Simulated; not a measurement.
# Structure of SiCl₄

SiCl₄ in the monoclinic space group P2₁/c, with a = 10.205 Å, b = 6.689 Å, c = 10.363 Å and β = 103.8°. Cell and atoms were relaxed with PBEsol.

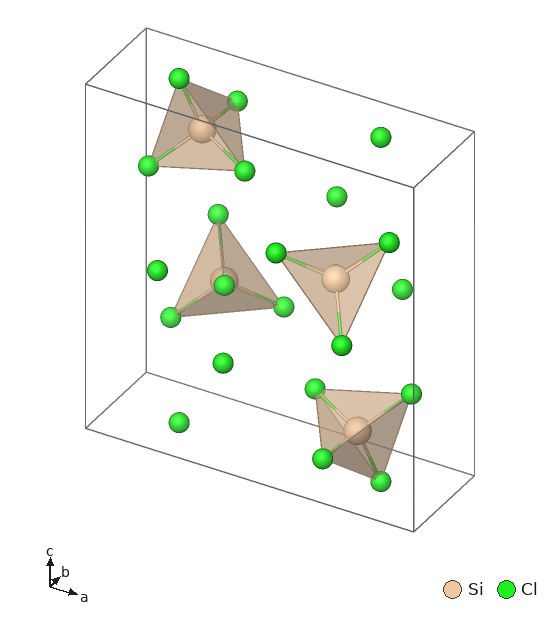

The Si atoms sit inside the shaded polyhedra. Thin lines mark the conventional cell. Atoms beyond the cell are drawn where they complete the neighbours of those inside.

Each Si has four Cl neighbours, 2.03 Å away, at the corners of a regular tetrahedron. No two SiCl₄ tetrahedra have an atom in common. Each Cl is bound to one Si. The bonds drawn end within small groups of atoms, which aren't bound to one another.

With 4 formula units in a cell of 687.0 Å³ the density is 1.64 g/cm³. Whether SiCl₄ takes this structure at room conditions isn't tested here.

The run (cell relaxation, PBEsol, SiCl4, 20 atoms, k-mesh 3×4×3, cutoff 420 eV) took 56 s on 4 threads of Intel Xeon Platinum 8375C at 2.90GHz (Ice Lake), shared host.
